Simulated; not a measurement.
# The band structure of TlBiTe₂

TlBiTe₂ (space group R3̄m, No. 166), with a = 4.527 Å and c = 23.118 Å. The plot shows bands calculated with the PBEsol functional (a plane-wave cutoff of 420 eV and 9 × 9 × 9 k-points). Dots are the computed points. Zero is the top of the valence band.

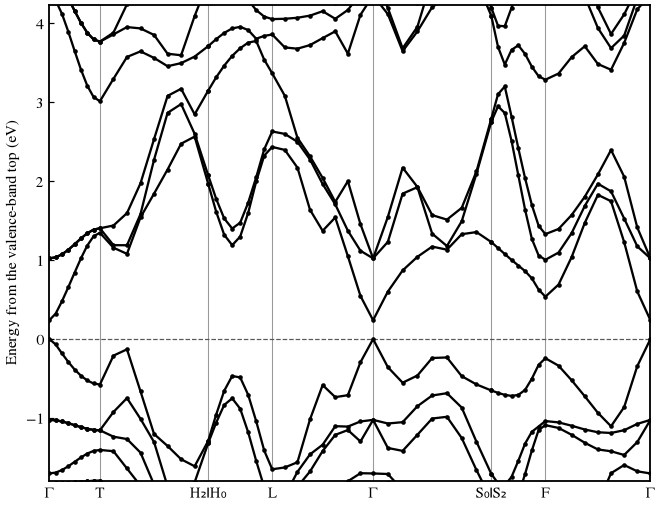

Both band edges lie at Γ on this path. The smallest gap on the path, 0.24 eV, is a vertical one to within 0.01 eV. The run leaves out spin–orbit coupling, which for Bi and Tl splits and shifts bands noticeably.

Run times and hardware (PBEsol, TlBiTe2, 4 atoms, k-mesh 9×9×9, cutoff 420 eV), all on 2 threads of AMD EPYC 7R43 (Zen 3), shared host:

| run | dense mesh | wall time |
| --- | --- | --- |
| relaxation of atoms | – | 38 s |
| SCF, dense-mesh levels and bands, from a saved state | 12×12×12 | 25 s |
